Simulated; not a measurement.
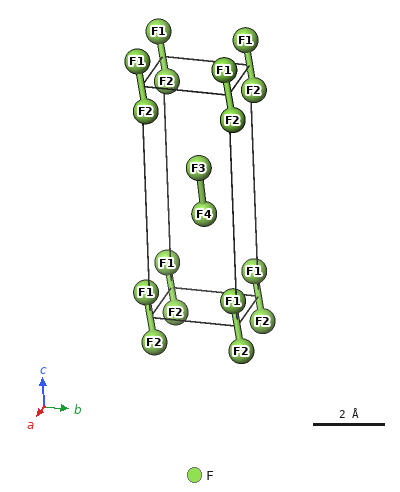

Figure 1. The structure as given in the input (ball-and-stick view of the reduced cell, seen slightly off an axis; atoms are numbered from 1 in the order of the input).

Run report: F, single-point calculation

- system: F (P1, 4 atoms in the cell)
- method: DFT PBEsol, scalar-relativistic, plane waves, PAW, no spin polarisation

The structure derives from an entry of the Crystallography Open Database. Figures and captions count atoms from 1; the log counts them from 0 in places.

Input:
```yaml
crystal:
  lattice:
    - [2.75, -1.64, 0.0]
    - [2.75, 1.64, 0.0]
    - [-1.5360119809, 0.0, 7.1200165312]
  atoms:
    - { symbol: F, position: [0.0504, 0.0504, 0.0996] }
    - { symbol: F, position: [0.9496, 0.9496, 0.9004] }
    - { symbol: F, position: [0.505, 0.505, 0.6] }
    - { symbol: F, position: [0.5283000793, 0.4684820449, 0.3996324447] }
basis:
  ecutwfc: 420
  fft_grid_basis: typed
kpoints:
  mp_grid: { grid: [10, 10, 4] }
hamiltonian:
  xc: pbesol
scf:
  occupations: { method: gaussian, width: 0.05 }
output:
  forces: true
  stress: true
  eigenvalues: true
  bader: true
  write_density: true
  volumetric_format: npy
```

Run on 1 thread of Arm Neoverse V1, 24 GiB of memory available, shared host.

Command:
```bash
dft run input.yaml --threads 1 --pin off --max-ram 2560MiB --backend cpu --events-out ev --progress --plain --runs-dir out
```

What the program printed:
```
Engine: dft, aarch64-unknown-linux-gnu
Pseudopotentials: kind: paw
Pseudopotential: F, paw, valence charge 7, recommended cutoff 420 eV (normal), F.paw
Functional definition: PBEsol
  exchange = pbesol_x
  correlation = pbesol_c
Crystal: 4 atoms, lattice volume = 64.223 Å³
Basis set: ecut = 420 eV, 1289 PW (Γ), exchange–correlation on 48×48×100 points (8 copies of the dense FFT grid, shifted against one another)
Bands: 18, of which v1, the nominal top of the filled ones, is band 14 counted from 1 (13 counted from 0)
Symmetry: 1 space group operations
Space group: P1 (ITA 1), of the structure as read, at distance tolerance 4.0e-5 Å
k-points: 204 of 400 (time reversal used)
Non-local potential: F, projectors of the file, l = 0: 2, l = 1: 2, l = 2: 1
PAW form: soft (Blöchl's): semilocal exchange-correlation on the pseudo side does not see the compensation charge
PAW frozen core: F, regenerated for the run's functional, and the local potential with it (the file was generated under x = pbe(κ = 0.804, μ = 0.2195149727645171), c = pbe(β = 0.06672455060314922))
PAW one-centre angular grid: F, 110 points (default); XC on 64 Gauss nodes
Initial density: superposition of atomic densities (neutral atoms: chi_scale 0, normalization atom), corrected by the library's trained network
Initial wavefunctions: pseudopotential atomic-orbital guess
Functional: x = pbesol(κ = 0.804, μ = 0.12345679012345678), c = pbesol(β = 0.046)
SCF iter   1: F=—  HF=-3190.550915 eV  |F-HF|=—  |Δ(HF+E_count)|=         —  Δρ=9.46e-3  dr2=2.76e-2  ethr=1.77e-3  ⟨swp⟩=5.0  Hψ=16824  notcnv=0
preconditioner: auto → none  [insulator: Δε(μ)=2.204 eV  Ē_g=15.796 eV  σ=0.050 eV  W_gap=1.00  n_scr=16 (ndim 8)  ℏωp=24.5 eV  f_vac=0.315  D(μ)=0.00/eV (n_scr^D=0)  ε∞_Penn≈3.4]
SCF iter   2: F=—  HF=-3190.541812 eV  |F-HF|=—  |Δ(HF+E_count)|=   9.10e-3  Δρ=1.32e-3  dr2=3.52e-4  ethr=9.86e-5  ⟨swp⟩=2.1  Hψ=8295  notcnv=0
SCF iter   3: F=—  HF=-3190.542143 eV  |F-HF|=—  |Δ(HF+E_count)|=   3.32e-4  Δρ=6.12e-4  dr2=4.72e-5  ethr=1.26e-6  ⟨swp⟩=2.0  Hψ=5801  notcnv=0
SCF iter   4: F=—  HF=-3190.542354 eV  |F-HF|=—  |Δ(HF+E_count)|=   2.10e-4  Δρ=3.16e-4  dr2=3.44e-5  ethr=1.69e-7  ⟨swp⟩=2.0  Hψ=5708  notcnv=0
SCF iter   5: F=—  HF=-3190.542368 eV  |F-HF|=—  |Δ(HF+E_count)|=   1.44e-5  Δρ=1.72e-4  dr2=1.16e-5  ethr=1.23e-7  ⟨swp⟩=2.2  Hψ=5537  notcnv=0
SCF iter   6: F=—  HF=-3190.542371 eV  |F-HF|=—  |Δ(HF+E_count)|=   2.37e-6  Δρ=6.73e-5  dr2=1.67e-6  ethr=4.14e-8  ⟨swp⟩=1.0  Hψ=3672  notcnv=0
SCF iter   7: F=-3190.542371 eV  HF=-3190.542371 eV  |F-HF|=1.43e-7  |Δ(HF+E_count)|=   4.06e-7  Δρ=1.50e-5  dr2=5.84e-8  ethr=3.57e-10  ⟨swp⟩=3.0  Hψ=13204  notcnv=0
SCF 1 converged in 7 iterations: F = -3190.542371 eV  dr2 = 5.84e-8
  greatest PAW one-centre occupation: 0.939 electrons in one spin orbital (limit 2), on the F atom at site 3 (counted from 0), in its partial waves of l = 0
SCF converged after 7 iterations
Free energy (F): -3190.542371 eV
Harris-Foulkes:  -3190.542371 eV  (|F-HF|=1.43e-7)
Internal energy: -3190.542371 eV  (E = F + TS)
E sigma→0 (E₀):  -3190.542371 eV
Fermi energy:    -2.520176 eV
--- Per-component energies (eV) ---
  E_band       = -327.982706
  E_kinetic    = 804.216472
  E_local      = -2806.955355  (includes V_loc(G=0)·N_el)
  E_nonlocal   = 294.607398
  E_hartree    = 1015.516356
  E_xc         = -306.993036
  E_vxc        = -395.385012  (∫ρ·V_xc dr)
  E_paw        = -768.404456  (= ΣΔE_a)
  E_vpaw       = -255.507381  (= ΣTr[D̂ρ^β])
  E_aug_tail   = 0.007839  (compensation charges beyond the density's cutoff)
  E_ewald      = -1422.707360
  E_core_change = 0.169771  (= ΣΔE_core)
  E_smearing   = -0.000000  (= −TS)
  E_closure    = 0.000000  (closes the sum)
  Σ components = -3190.542371   (vs F -3190.542371, Δ=0.00e0)
--- Forces (eV/Å), atoms counted from 1 ---
  atom   1  F     -0.20633039    -0.01137420    -1.24390873
  atom   2  F      0.20691417     0.00984640     1.24410331
  atom   3  F      0.31885197    -0.11501438    -1.62762676
  atom   4  F     -0.31944551     0.11653622     1.62718686
  max |Σ_I F_I| component: 2.45e-4 eV/Å
--- Stress (GPa, compression-positive) ---
        0.106644       0.072617       0.319187
        0.072616       0.352899      -0.447029
        0.319173      -0.447019     -10.228741
  P = ⅓ Tr σ = -3.2564 GPa (-32.564 kbar)
--- Band table (eV; the first three rows and the last of 204) ---
  k-point 0: bands = ["-28.1273", "-27.8719", "-22.4433", "-22.0979", "-10.2265", "-9.3578", "-6.8214", "-6.7364", "-6.6064", "-6.6021", "-3.8891", "-3.8099", "-3.7076", "-3.6288", "-1.4116", "-0.3329", "5.5609", "7.6188"]
  k-point 1: bands = ["-28.1211", "-27.8792", "-22.3942", "-22.1480", "-10.1093", "-9.4913", "-6.8036", "-6.7314", "-6.6235", "-6.6071", "-3.8511", "-3.7960", "-3.7226", "-3.6636", "-1.2589", "-0.4887", "5.7713", "7.0658"]
  k-point 2: bands = ["-28.1144", "-27.8870", "-22.2946", "-22.2487", "-9.8647", "-9.7523", "-6.7804", "-6.7270", "-6.6494", "-6.6094", "-3.7871", "-3.7606", "-3.7487", "-3.7370", "-0.9669", "-0.7843", "6.3017", "6.3472"]
  k-point 203: bands = ["-28.0136", "-27.7827", "-22.2179", "-22.1697", "-9.8019", "-9.6967", "-7.5672", "-7.4661", "-6.9867", "-6.8594", "-4.2345", "-4.2234", "-3.8593", "-3.8500", "-0.8365", "-0.6532", "10.2296", "10.3888"]
--- Bader charges: 4 sites ---
  site symbol  charge [e]  shift [e]
     0      F      0.0012     0.0000
     1      F      0.0011     0.0000
     2      F     -0.0012     0.0000
     3      F     -0.0012     0.0000
  estimated error of the sums over rays = 2.8e-5 e
```

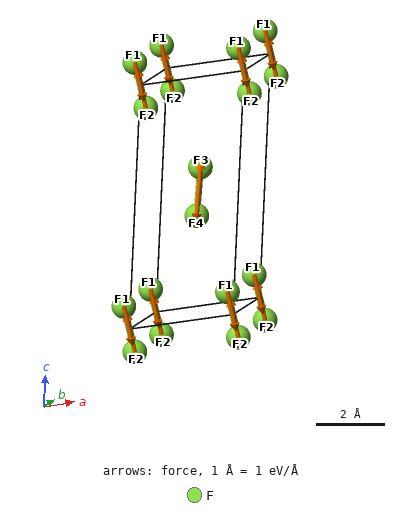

Figure 2. Forces on the atoms as orange arrows (ball-and-stick view of the reduced cell, seen slightly off an axis; atoms are numbered from 1 in the order of the input). The largest act on F3, F4 (1.66 eV/Å); F1, F2 (1.26 eV/Å). The geometry is not a stationary point of this energy.

Summary:

| quantity | value |
| --- | --- |
| outcome | converged |
| space group (tolerance 0.01 Å) | P1 (1) |
| electrons treated | 28 |
| free energy | −3190.5424 eV |
| Fermi energy | −2.520 eV |
| gap on the k-point mesh | 2.22 eV |
| pressure | −3.26 GPa |
| largest force (length of the vector) | 1.663 eV/Å |
| wall time | 43 s |
| peak memory | 0.46 GiB |
